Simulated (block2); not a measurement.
**[H2]+ (SMILES [H][H+]): DMRG/cc-pVDZ**

Aim: the vertical electron affinity of [H2]+ at DMRG/cc-pVDZ, from 2 runs. Input form: a Python script.

Program for the calculation: block2 0.5.4.

2 further runs of the same task are left out: 2 set aside as unsound or not needed.

**What is known from experiment.**

Rovibrational levels of free $\mathrm{H_2^+}$ near dissociation

Q: What was measured, and how?
A: Level positions of the gas-phase cation were measured by pulsed-field-ionization zero-kinetic-energy photoelectron spectroscopy of $\mathrm{H_2}$ in a supersonic beam [1, 2]. Three-photon excitation through intermediate states stretched the molecule stepwise and selected its para or ortho form [2].

Q: How are some of the levels near threshold spaced?
A: In the ground state $X^+\,{}^2\Sigma_g^+$, labelled $(v,N)$, para $(18,2)$ lies $4.349 \pm 0.027\ \mathrm{cm^{-1}}$ above $(17,6)$ [1]. Ortho $(18,1)$ and $(16,9)$ lie $14.56 \pm 0.04$ and $6.39 \pm 0.06\ \mathrm{cm^{-1}}$ below $(18,3)$ [1]. Uncertainties are one standard deviation [1].

Q: Were quasi-bound levels seen?
A: Yes. $(18,4)$ lies $20.41 \pm 0.04\ \mathrm{cm^{-1}}$ above $(17,6)$, and $(17,7)$ lies $17.11 \pm 0.06\ \mathrm{cm^{-1}}$ above $(18,3)$ [1].

Q: How strongly are the bound levels held?
A: Relative to $\mathrm{H^+ + H}(1s)$, the rotationless levels $v=15$, 16, 17 and 18 are bound by $848.74 \pm 0.03$, $431.880 \pm 0.027$, $155.59 \pm 0.03$ and $24.03 \pm 0.11\ \mathrm{cm^{-1}}$ [2]. Much deeper, $(2,1)$ is bound by $17072.15 \pm 0.05\ \mathrm{cm^{-1}}$ [2]. The excited state $A^+\,{}^2\Sigma_u^+$ is only just bound, by $3.42 \pm 0.03\ \mathrm{cm^{-1}}$ in $(0,0)$ and $2.49 \pm 0.04\ \mathrm{cm^{-1}}$ in $(0,1)$ [2].

Q: What should a calculation be compared with?
A: The intervals are the cleaner test, because the near-threshold binding energies rest on a calculated binding energy for the reference level. The rotationless spacings from $v=15$ to 18 are $416.86$, $276.29$ and $131.56\ \mathrm{cm^{-1}}$, from differences of the values in [2]. They call for computed rovibrational levels, not a well depth or harmonic frequency, and at this precision adiabatic and nonadiabatic corrections matter.

Sources

[1] "Observation and calculation of the quasi-bound rovibrational levels of the electronic ground state of H$_2^+$" (2017, arXiv:1701.03603)
[2] "Structure and dynamics of H$_2^+$ near the dissociation threshold: a combined experimental and computational investigation" (2016, arXiv:1606.05322)

The runs below aren't set against these values.

## (1) Starting point

[H2]+: 2 atoms, total charge +1, spin state doublet. As SMILES, `[H][H+]`. Geometry: relaxed at GFN2-xTB.

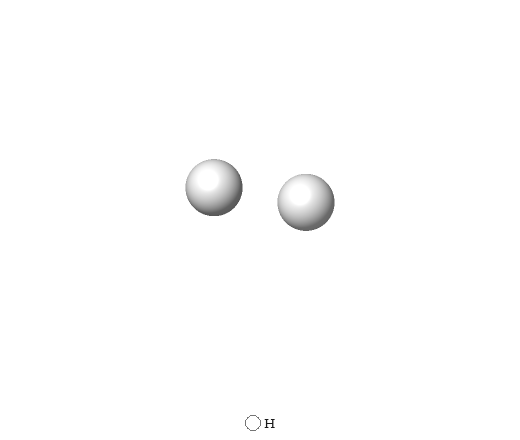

Viewed from a chosen angle; hydrogen white.

## (2) A single-point energy at DMRG/cc-pVDZ

Input file run_dmrg.py:

```python
import numpy as np
from pyscf import dft, gto, mcscf, scf
from pyblock2._pyscf.ao2mo import integrals as itg
from pyblock2.driver.core import DMRGDriver, SymmetryTypes

geom = """
H
H 1 1.02691
"""
mol = gto.M(
    atom=geom,
    basis="cc-pvdz",
    charge=1,
    spin=1,
    verbose=3,
)
print("basis functions = %d" % (mol.nao))
mf = scf.ROHF(mol)
mf.conv_tol = 1e-10
mf.max_cycle = 200
mf.kernel()
if not mf.converged:
    mf = mf.newton().run(mf.mo_coeff, mf.mo_occ)
print("SCF energy = %.10f" % (mf.e_tot))
# a few density functionals on the same geometry and basis
ks = dft.UKS(mol, xc="pbe").set(conv_tol=1e-9, verbose=3).run(mf.make_rdm1())
if ks.converged:
    print("E(PBE) = %.8f" % (ks.e_tot))
ks = dft.UKS(mol, xc="m06l").set(conv_tol=1e-9, verbose=3).run(mf.make_rdm1())
if ks.converged:
    print(f"E(M06-L) = {ks.e_tot:.8f}")
ks = dft.UKS(mol, xc="pbe0").set(conv_tol=1e-9, verbose=3).run(mf.make_rdm1())
if ks.converged:
    print("E(PBE0) = %.8f" % (ks.e_tot))
ks = dft.UKS(mol, xc="lda,vwn5").set(conv_tol=1e-9, verbose=3).run(mf.make_rdm1())
if ks.converged:
    print(f"E(SVWN5) = {ks.e_tot:.8f}")
ks = dft.UKS(mol, xc="camb3lyp").set(conv_tol=1e-9, verbose=3).run(mf.make_rdm1())
if ks.converged:
    print("E(CAM-B3LYP) = %.8f" % (ks.e_tot))
ncas, n_elec, spin, ecore, h1e, g2e, orb_sym = itg.get_rhf_integrals(mf, ncore=0, ncas=10, pg_symm=False, g2e_symm=1)
driver = DMRGDriver(scratch="./tmp", symm_type=SymmetryTypes.SU2, stack_mem=1500 << 20, n_threads=1)
# orbital ordering
idx = driver.orbital_reordering(h1e, g2e, method="fiedler")
print("orbital order:", idx.tolist())
h1e = h1e[np.ix_(idx, idx)]
g2e = g2e[np.ix_(idx, idx, idx, idx)]
orb_sym = np.array(orb_sym)[idx]
driver.initialize_system(n_sites=ncas, n_elec=n_elec, spin=spin, orb_sym=orb_sym)
mpo = driver.get_qc_mpo(h1e=h1e, g2e=g2e, ecore=ecore, iprint=0)
occs = np.array([1.8] * 0 + [1.0] * 1 + [0.2] * 9)[idx]
ket = driver.get_random_mps(tag="GS", bond_dim=25, nroots=1, occs=occs)
bond_dims = [25] * 2 + [50] * 4 + [100] * 3
noises = [0.0001] * 2 + [0.0001] * 4 + [1e-05] * 3 + [0]
thrds = [1e-09] * 9
e = driver.dmrg(mpo, ket, n_sweeps=15, tol=1e-06, bond_dims=bond_dims, noises=noises, thrds=thrds, iprint=2)
ms, dws, es = driver.get_dmrg_results()
print("discarded weight = %.3e" % (dws[-1]))
print("E(final) = %.10f" % (e))
dm1 = driver.get_1pdm(ket)
print("occupation numbers =", np.round(np.linalg.eigvalsh(dm1)[::-1], 5).tolist())
c_act = mf.mo_coeff[:, 0:10][:, idx]
dm_ao = c_act @ dm1 @ c_act.T
print("dipole / D =", np.round(scf.hf.dip_moment(mol, dm_ao, verbose=0), 4).tolist())
print("largest bipartite entropy = %.4f" % (max(driver.get_bipartite_entanglement(ket))))
csf, coef = driver.get_csf_coefficients(ket, cutoff=0.05, iprint=1)
print(f"leading coefficient squared = {np.max(np.abs(coef)) ** 2:.4f}")
# exact diagonalisation in the same space
ci = mcscf.CASCI(mf, 10, (1, 0))
ci.fix_spin_(ss=0.75)
ci.fcisolver.conv_tol = 1e-10
ci.fcisolver.max_cycle = 200
ci.kernel()
print("exact diagonalisation = %.10f" % (ci.e_tot))
```

Started as:

```sh
python run_dmrg.py
```

Standard output:

```text
basis functions = 10
converged SCF energy = -0.600190289334973
SCF energy = -0.6001902893
converged SCF energy = -0.606295166921692  <S^2> = 0.75  2S+1 = 2
E(PBE) = -0.60629517
converged SCF energy = -0.61134243833976  <S^2> = 0.75  2S+1 = 2
E(M06-L) = -0.61134244
converged SCF energy = -0.606496753822534  <S^2> = 0.75  2S+1 = 2
E(PBE0) = -0.60649675
converged SCF energy = -0.580818909958071  <S^2> = 0.75  2S+1 = 2
E(SVWN5) = -0.58081891
converged SCF energy = -0.601893998793664  <S^2> = 0.75  2S+1 = 2
E(CAM-B3LYP) = -0.60189400
orbital order: [2, 3, 9, 0, 1, 6, 4, 5, 7, 8]
Environment initialization | Nsites =    10 | Center =     0
 INIT-R <-- Site =    7 ..  Bmem =   200 B Rmem =   112 B T = 0.00
 INIT-R <-- Site =    6 ..  Bmem = 2.87 KB Rmem =   728 B T = 0.00
 INIT-R <-- Site =    5 ..  Bmem = 10.2 KB Rmem = 2.04 KB T = 0.00
 INIT-R <-- Site =    4 ..  Bmem = 27.0 KB Rmem = 5.15 KB T = 0.00
 INIT-R <-- Site =    3 ..  Bmem = 60.1 KB Rmem = 11.4 KB T = 0.00
 INIT-R <-- Site =    2 ..  Bmem = 65.3 KB Rmem = 10.9 KB T = 0.00
 INIT-R <-- Site =    1 ..  Bmem = 64.8 KB Rmem = 9.23 KB T = 0.00
 INIT-R <-- Site =    0 ..  Bmem = 61.4 KB Rmem = 6.80 KB T = 0.00
Time init sweep =        0.009 | MaxBmem = 65.3 KB | MaxRmem = 10.9 KB
 | Tread = 0.000 | Twrite = 0.001 | Tfpread = 0.000 | Tfpwrite = 0.000 | data = 46.3 KB | cpsd = 35.7 KB | Tasync = 0.000

[... 1 line left out ...]
 --> Site =    0-   1 .. Mmps =    2 Ndav =   9 E =     -0.6001902893 Error = 0.00e+00 FLOPS = 1.69e+07 Tdav = 0.00 T = 0.00
[... 7 lines left out ...]
 --> Site =    8-   9 .. Mmps =    3 Ndav =   1 E =     -0.6001902893 Error = 9.56e-24 FLOPS = 2.69e+06 Tdav = 0.00 T = 0.00
[... 16 lines left out ...]
 <-- Site =    1-   2 .. Mmps =    6 Ndav =   1 E =     -0.6001902893 Error = 0.00e+00 FLOPS = 1.06e+07 Tdav = 0.00 T = 0.00
[... 16 lines left out ...]
 --> Site =    6-   7 .. Mmps =    4 Ndav =   1 E =     -0.6001902893 Error = 1.01e-24 FLOPS = 1.20e+07 Tdav = 0.00 T = 0.00
[... 16 lines left out ...]
 <-- Site =    3-   4 .. Mmps =    5 Ndav =   1 E =     -0.6001902893 Error = 2.24e-21 FLOPS = 2.04e+07 Tdav = 0.00 T = 0.00
[... 16 lines left out ...]
 --> Site =    4-   5 .. Mmps =    3 Ndav =   1 E =     -0.6001902893 Error = 0.00e+00 FLOPS = 1.97e+07 Tdav = 0.00 T = 0.01
[... 16 lines left out ...]
 <-- Site =    5-   6 .. Mmps =    5 Ndav =   1 E =     -0.6001902893 Error = 0.00e+00 FLOPS = 1.41e+07 Tdav = 0.00 T = 0.01
[... 16 lines left out ...]
 --> Site =    2-   3 .. Mmps =    3 Ndav =   1 E =     -0.6001902893 Error = 4.45e-25 FLOPS = 1.66e+07 Tdav = 0.00 T = 0.00
[... 16 lines left out ...]
 <-- Site =    7-   8 .. Mmps =    3 Ndav =   1 E =     -0.6001902893 Error = 0.00e+00 FLOPS = 6.66e+06 Tdav = 0.00 T = 0.00
[... 16 lines left out ...]
 --> Site =    0-   1 .. Mmps =    2 Ndav =   1 E =     -0.6001902893 Error = 0.00e+00 FLOPS = 5.64e+06 Tdav = 0.00 T = 0.00
[... 2 lines left out ...]
 --> Site =    3-   4 .. Mmps =    4 Ndav =   1 E =     -0.6001902893 Error = 0.00e+00 FLOPS = 1.86e+07 Tdav = 0.00 T = 0.00
 --> Site =    4-   5 .. Mmps =    3 Ndav =   1 E =     -0.6001902893 Error = 5.50e-23 FLOPS = 2.81e+07 Tdav = 0.00 T = 0.01
 --> Site =    5-   6 .. Mmps =    4 Ndav =   1 E =     -0.6001902893 Error = 0.00e+00 FLOPS = 1.51e+07 Tdav = 0.00 T = 0.01
 --> Site =    6-   7 .. Mmps =    4 Ndav =   1 E =     -0.6001902893 Error = 4.96e-25 FLOPS = 1.11e+07 Tdav = 0.00 T = 0.00
 --> Site =    7-   8 .. Mmps =    4 Ndav =   1 E =     -0.6001902893 Error = 0.00e+00 FLOPS = 7.14e+06 Tdav = 0.00 T = 0.00
 --> Site =    8-   9 .. Mmps =    3 Ndav =   1 E =     -0.6001902893 Error = 1.24e-24 FLOPS = 2.49e+06 Tdav = 0.00 T = 0.00
[... 8 lines left out ...]
Sweep =    9 | Direction = backward | Bond dimension =  100 | Noise =  0.00e+00 | Dav threshold =  1.00e-07
 <-- Site =    8-   9 .. Mmps =    2 Ndav =   1 E =     -0.6001902893 Error = 0.00e+00 FLOPS = 2.69e+06 Tdav = 0.00 T = 0.00
 <-- Site =    7-   8 .. Mmps =    2 Ndav =   1 E =     -0.6001902893 Error = 0.00e+00 FLOPS = 6.88e+06 Tdav = 0.00 T = 0.00
 <-- Site =    6-   7 .. Mmps =    2 Ndav =   1 E =     -0.6001902893 Error = 4.25e-31 FLOPS = 6.85e+06 Tdav = 0.00 T = 0.00
 <-- Site =    5-   6 .. Mmps =    2 Ndav =   1 E =     -0.6001902893 Error = 0.00e+00 FLOPS = 7.28e+06 Tdav = 0.00 T = 0.01
 <-- Site =    4-   5 .. Mmps =    2 Ndav =   1 E =     -0.6001902893 Error = 2.39e-29 FLOPS = 1.04e+07 Tdav = 0.00 T = 0.01
 <-- Site =    3-   4 .. Mmps =    2 Ndav =   1 E =     -0.6001902893 Error = 0.00e+00 FLOPS = 7.36e+06 Tdav = 0.00 T = 0.00
 <-- Site =    2-   3 .. Mmps =    2 Ndav =   1 E =     -0.6001902893 Error = 1.08e-27 FLOPS = 3.58e+06 Tdav = 0.00 T = 0.00
 <-- Site =    1-   2 .. Mmps =    2 Ndav =   1 E =     -0.6001902893 Error = 0.00e+00 FLOPS = 3.77e+06 Tdav = 0.00 T = 0.00
 <-- Site =    0-   1 .. Mmps =    2 Ndav =   1 E =     -0.6001902893 Error = 0.00e+00 FLOPS = 1.27e+06 Tdav = 0.00 T = 0.00
Time elapsed =      0.369 | E =      -0.6001902893 | DE = 0.00e+00 | DW = 1.07672e-27
Time sweep =        0.037 | 3.91 KFLOP/SWP
 | Dmem = 2.17 KB (4%) | Imem = 6.20 KB (98%) | Hmem = 32.3 KB | Wmem = 48 B | Pmem = 0 B
 | Tread = 0.000 | Twrite = 0.001 | Tfpread = 0.000 | Tfpwrite = 0.000 | Tmporead = 0.000
 | data = 3.48 KB | cpsd = 2.19 KB | Tasync = 0.000
 | Trot = 0.001 | Tctr = 0.000 | Tint = 0.000 | Tmid = 0.000 | Tdctr = 0.000 | Tdiag = 0.001 | Tinfo = 0.002
 | Teff = 0.013 | Tprt = 0.000 | Teig = 0.001 | Tblk = 0.033 | Tmve = 0.004 | Tdm = 0.000 | Tsplt = 0.000 | Tsvd = 0.000 | Torth = 0.000

discarded weight = 1.077e-27
E(final) = -0.6001902893
occupation numbers = [1.0, 0.0, 0.0, 0.0, 0.0, 0.0, -0.0, -0.0, -0.0, -0.0]
dipole / D = [2.4662, -0.0, -0.0]
largest bipartite entropy = 0.0000
DTRIE T =      0.000
Number of CSF =          1 (cutoff =      0.05)
Sum of weights of included CSF =    0.999999999975290

CSF          0 000-000000  =   -0.999999999987645
leading coefficient squared = 1.0000
CASCI E = -0.600190289334973  E(CI) = -1.11550050242083  S^2 = 0.7500000
exact diagonalisation = -0.6001902893
```

Run time: 2.2 s. Hardware: 1 thread of Arm Neoverse V2, shared host; peak memory 0.24 GiB.

## (3) Singlet neutral H2: a single-point energy at DMRG/cc-pVDZ

Input file run_dmrg.py:

```python
import numpy as np
from pyscf import dft, gto, mcscf, scf
from pyblock2._pyscf.ao2mo import integrals as itg
from pyblock2.driver.core import DMRGDriver, SymmetryTypes

geom = """
H      0.000000     0.000000     0.000000
H      0.000000     0.000000     1.026910
"""
mol = gto.M(
    atom=geom,
    basis="cc-pvdz",
    verbose=3,
)
print("basis functions = %d" % (mol.nao))
mf = scf.RHF(mol)
mf.conv_tol = 1e-10
mf.max_cycle = 200
mf.kernel()
if not mf.converged:
    mf = mf.newton().run(mf.mo_coeff, mf.mo_occ)
print(f"E(HF) = {mf.e_tot:.10f}")
ks = dft.RKS(mol, xc="pbe").set(conv_tol=1e-9, verbose=3).run()
if ks.converged:
    print("E(PBE) = %.8f" % (ks.e_tot))
ks = dft.RKS(mol, xc="m06l").set(conv_tol=1e-9, verbose=3).run()
if ks.converged:
    print("E(M06-L) = %.8f" % (ks.e_tot))
ks = dft.RKS(mol, xc="pbe0").set(conv_tol=1e-9, verbose=3).run()
if ks.converged:
    print(f"E(PBE0) = {ks.e_tot:.8f}")
ks = dft.RKS(mol, xc="lda,vwn5").set(conv_tol=1e-9, verbose=3).run()
if ks.converged:
    print(f"E(SVWN5) = {ks.e_tot:.8f}")
ks = dft.RKS(mol, xc="camb3lyp").set(conv_tol=1e-9, verbose=3).run()
if ks.converged:
    print("E(CAM-B3LYP) = %.8f" % (ks.e_tot))
ncas, n_elec, spin, ecore, h1e, g2e, orb_sym = itg.get_rhf_integrals(mf, ncore=0, ncas=10, pg_symm=False, g2e_symm=8)
dmrg = DMRGDriver(scratch="./tmp", symm_type=SymmetryTypes.SU2, stack_mem=1500 << 20, n_threads=1)
dmrg.initialize_system(n_sites=ncas, n_elec=n_elec, spin=spin, orb_sym=orb_sym)
mpo = dmrg.get_qc_mpo(h1e=h1e, g2e=g2e, ecore=ecore, iprint=1)
occs = np.array([1.9] * 1 + [0.1] * 9)
psi = dmrg.get_random_mps(tag="GS", bond_dim=75, nroots=1, occs=occs)
bond_dims = [75] * 3 + [100] * 3
noises = [0.0001] * 3 + [1e-05] * 3 + [0]
thrds = [1e-09] * 6
e = dmrg.dmrg(mpo, psi, n_sweeps=12, tol=1e-07, bond_dims=bond_dims, noises=noises, thrds=thrds, iprint=1)
ms, dws, es = dmrg.get_dmrg_results()
print("DW = %.3e" % (dws[-1]))
print(f"total energy = {e:.10f}")
ci = mcscf.CASCI(mf, 10, (1, 1))
ci.fix_spin_(ss=0)
ci.fcisolver.conv_tol = 1e-10
ci.fcisolver.max_cycle = 200
ci.kernel()
print("exact diagonalisation = %.10f" % (ci.e_tot))
```

Started as:

```sh
python run_dmrg.py
```

Standard output:

```text
basis functions = 10
converged SCF energy = -1.09522935062954
E(HF) = -1.0952293506
converged SCF energy = -1.13478859624389
E(PBE) = -1.13478860
converged SCF energy = -1.13804981349226
E(M06-L) = -1.13804981
converged SCF energy = -1.13534958639839
E(PBE0) = -1.13534959
converged SCF energy = -1.10996655182222
E(SVWN5) = -1.10996655
converged SCF energy = -1.1375840838735
E(CAM-B3LYP) = -1.13758408
integral symmetrize error =  0.0
integral cutoff error =  0.0
mpo terms =       5865

Build MPO | Nsites =    10 | Nterms =       5865 | Algorithm = FastBIP | Cutoff = 1.00e-20
 Site =     0 /    10 .. Mmpo =    13 DW = 0.00e+00 NNZ =       13 SPT = 0.0000 Tmvc = 0.000 T = 0.001
 Site =     1 /    10 .. Mmpo =    42 DW = 0.00e+00 NNZ =      158 SPT = 0.7106 Tmvc = 0.000 T = 0.001
 Site =     2 /    10 .. Mmpo =    64 DW = 0.00e+00 NNZ =      325 SPT = 0.8791 Tmvc = 0.000 T = 0.002
 Site =     3 /    10 .. Mmpo =    94 DW = 0.00e+00 NNZ =      545 SPT = 0.9094 Tmvc = 0.000 T = 0.002
 Site =     4 /    10 .. Mmpo =   132 DW = 0.00e+00 NNZ =      763 SPT = 0.9385 Tmvc = 0.000 T = 0.002
 Site =     5 /    10 .. Mmpo =    94 DW = 0.00e+00 NNZ =     2617 SPT = 0.7891 Tmvc = 0.000 T = 0.003
 Site =     6 /    10 .. Mmpo =    64 DW = 0.00e+00 NNZ =      551 SPT = 0.9084 Tmvc = 0.000 T = 0.001
 Site =     7 /    10 .. Mmpo =    42 DW = 0.00e+00 NNZ =      321 SPT = 0.8806 Tmvc = 0.000 T = 0.001
 Site =     8 /    10 .. Mmpo =    14 DW = 0.00e+00 NNZ =      156 SPT = 0.7347 Tmvc = 0.000 T = 0.000
 Site =     9 /    10 .. Mmpo =     1 DW = 0.00e+00 NNZ =       14 SPT = 0.0000 Tmvc = 0.000 T = 0.000
Ttotal =      0.013 Tmvc-total = 0.003 MPO bond dimension =   132 MaxDW = 0.00e+00
NNZ =         5463 SIZE =        43385 SPT = 0.8741

Rank =     0 Ttotal =      0.014 MPO method = FastBipartite bond dimension =     132 NNZ =         5463 SIZE =        43385 SPT = 0.8741

Sweep =    0 | Direction =  forward | Bond dimension =   75 | Noise =  1.00e-04 | Dav threshold =  1.00e-09
Time elapsed =      0.047 | E =      -1.1352069260 | DW = 3.64326e-21

Sweep =    1 | Direction = backward | Bond dimension =   75 | Noise =  1.00e-04 | Dav threshold =  1.00e-09
Time elapsed =      0.097 | E =      -1.1358147134 | DE = -6.08e-04 | DW = 3.95232e-21

Sweep =    2 | Direction =  forward | Bond dimension =   75 | Noise =  1.00e-04 | Dav threshold =  1.00e-09
Time elapsed =      0.144 | E =      -1.1358147199 | DE = -6.51e-09 | DW = 3.05617e-22

Sweep =    3 | Direction = backward | Bond dimension =  100 | Noise =  1.00e-05 | Dav threshold =  1.00e-09
Time elapsed =      0.194 | E =      -1.1358147199 | DE = 4.44e-16 | DW = 7.19929e-21

Sweep =    4 | Direction =  forward | Bond dimension =  100 | Noise =  1.00e-05 | Dav threshold =  1.00e-09
Time elapsed =      0.241 | E =      -1.1358147199 | DE = -6.66e-16 | DW = 2.67800e-21

Sweep =    5 | Direction = backward | Bond dimension =  100 | Noise =  1.00e-05 | Dav threshold =  1.00e-09
Time elapsed =      0.289 | E =      -1.1358147199 | DE = 0.00e+00 | DW = 8.19064e-21

Sweep =    6 | Direction =  forward | Bond dimension =  100 | Noise =  0.00e+00 | Dav threshold =  1.00e-08
Time elapsed =      0.336 | E =      -1.1358147199 | DE = 0.00e+00 | DW = 2.80467e-21

DW = 2.805e-21
total energy = -1.1358147199
CASCI E = -1.13581471995113  E(CI) = -1.65112493303699  S^2 = 0.0000000
exact diagonalisation = -1.1358147200
```

Wall time 1.9 s (1 thread of Arm Neoverse V2, shared host); peak memory 0.24 GiB.

## (4) What came out

At DMRG/cc-pVDZ:

```
                                           quantity        value
                  run 1, DMRG/cc-pVDZ: total energy  -0.60019 Eh
                   singlet neutral H2: total energy  -1.13581 Eh
vertical electron affinity (to the singlet neutral)    14.575 eV
```

In words: At fixed nuclei the extra electron is bound by 14.58 eV (1406 kJ/mol).
